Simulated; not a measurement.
# How the magnetic order of LiMnO₂ melts

LiMnO₂ (space group I4₁md, No. 109); a = 4.086 Å and c = 8.448 Å. Classical Heisenberg spins (576 of them), simulated by Monte Carlo with exchange couplings computed with LDA with a Hubbard term (U − J = 5.2 eV on Mn, a chosen value on which the result depends).

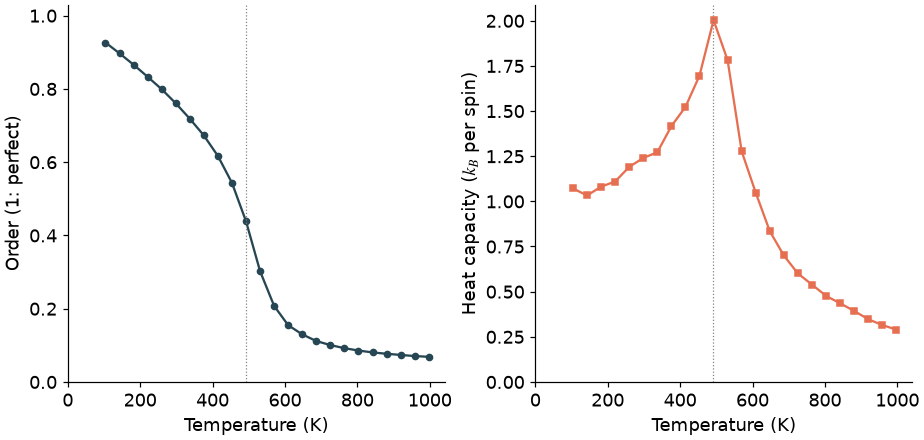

The heat capacity peaks near 491 K, where the ferromagnetic order breaks down; the grid of temperatures makes this uncertain by some 39 K. Mean-field theory with the same couplings puts the transition at 842 K, about 70 % higher, because it leaves out the fluctuations of neighbouring spins. Couplings and temperature belong to the order that was computed; the real material may order differently. Above the peak a little order remains because the simulated piece of crystal is finite, and the scatter of the points is statistical. Towards low temperature the heat capacity tends to one k_B per spin, not to zero: the spins are classical vectors.

The structure is taken as given: this run doesn't tell whether it is the form that the compound takes at room conditions.

The run (SCF, exchange couplings and bands, from a saved state, LDA+U, spin-polarised, LiMnO2, 8 atoms, k-mesh 10×10×10, cutoff 420 eV) took 16 min on 4 threads of Arm Neoverse V1, shared host. The earlier runs whose files it reads are not counted.
